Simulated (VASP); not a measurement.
# Electron bands of La₃In, by element

La₃In in the cubic space group Pm3̄m; a = 5.152 Å. An LDA calculation by VASP (6 × 6 × 6 k-points). The size of the dots shows how much of each state lies on each element, as shares of the weight projected on atoms.

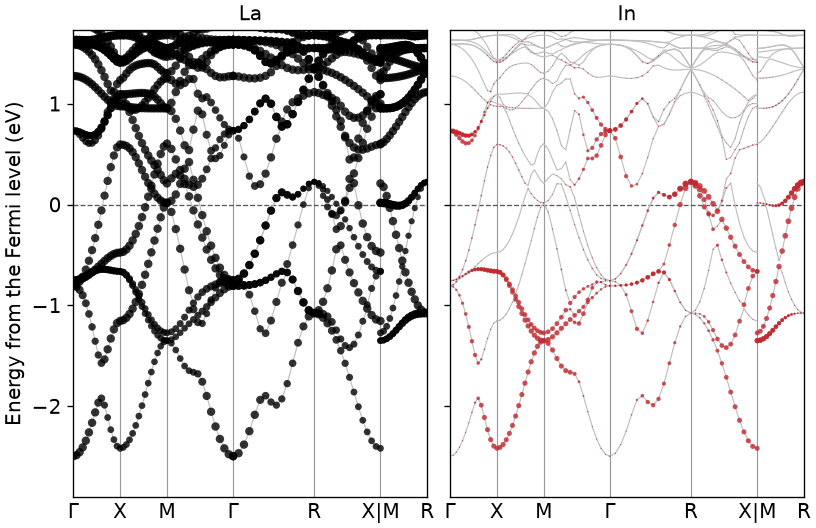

Within 0.3 eV of the Fermi level the states on these lines have 82 % of their weight on La and 18 % on In. Spin–orbit coupling is left out; with In in the crystal it would split and shift some of these bands, gaps included.

The run (VASP, SCF and bands, LDA, La3In, 4 atoms, k-mesh 6×6×6, cutoff 400 eV) took 77 s on 4 MPI ranks of Intel Xeon Platinum 8488C (Sapphire Rapids), shared host.
